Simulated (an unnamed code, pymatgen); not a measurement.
# Which functional gets the lattice constants of TiC right?

Khamrabaevite (TiC) in the cubic space group Fm3̄m; a = 4.328 Å, as measured (Acta Chemica Scandinavica A 32, 89 (1978)). The cell and the atoms were relaxed at zero pressure with eight functionals in the unnamed code.

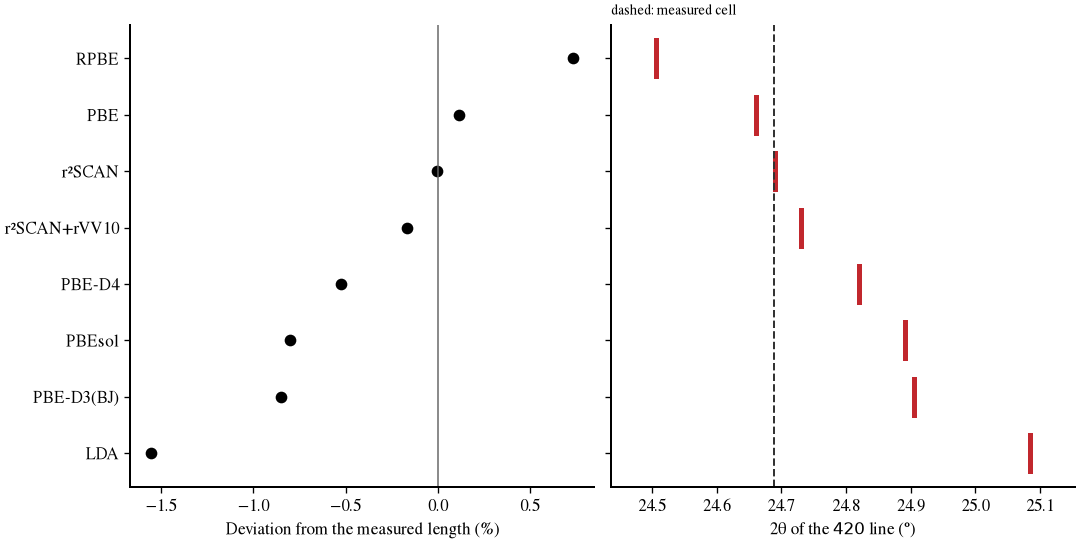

r²SCAN comes closest to the measured volume (0.0 %); LDA gives the smallest cell (−4.6 %) and RPBE the largest (+2.2 %). LDA, PBEsol and PBE follow in their usual order: LDA binds most strongly, PBE least. The dispersion correction in PBE-D3(BJ) makes the cell's volume 2.9 % smaller than with PBE alone. In a powder pattern that matters: with X-rays of 0.4138 Å the (420) line stands at 24.69° for the measured cell and between 24.51° and 25.08° for the computed ones, a smaller cell giving the larger angle. The computed cells leave out thermal expansion and zero-point motion, which usually make a real cell slightly larger; the temperature of the measurement isn't recorded.

| functional | a (Å) | volume (%) |
| --- | --- | --- |
| measured | 4.328 |  |
| LDA | 4.261 | −4.6 |
| PBE-D3(BJ) | 4.291 | −2.5 |
| PBEsol | 4.293 | −2.4 |
| PBE-D4 | 4.305 | −1.6 |
| r²SCAN+rVV10 | 4.321 | −0.5 |
| r²SCAN | 4.328 | 0.0 |
| PBE | 4.333 | +0.3 |
| RPBE | 4.360 | +2.2 |

Wall times of the underlying runs (TiC), all on 3 threads of Intel Xeon at 2.80GHz (Skylake/Cascade Lake), shared host:

| program | run | level | atoms | k-mesh | cutoff | wall time |
| --- | --- | --- | --- | --- | --- | --- |
| pymatgen | X-ray powder pattern | – | – | – | – | 3.8 s |
| unnamed code | cell relaxation | PBE | 2 | 13×13×13 | 420 eV | 7.1 s |
| unnamed code | cell relaxation | LDA | 2 | 13×13×13 | 420 eV | 12 s |
| unnamed code | cell relaxation | PBEsol | 2 | 13×13×13 | 420 eV | 16 s |
| unnamed code | cell relaxation | PBE-D3(BJ) | 2 | 13×13×13 | 420 eV | 14 s |
| unnamed code | cell relaxation | PBE-D4 | 2 | 13×13×13 | 420 eV | 11 s |
| unnamed code | cell relaxation | RPBE | 2 | 13×13×13 | 420 eV | 21 s |
| unnamed code | cell relaxation | r2SCAN | 2 | 13×13×13 | 500 eV | 11 s |
| unnamed code | cell relaxation | r2SCAN+rVV10 | 2 | 13×13×13 | 500 eV | 15 s |
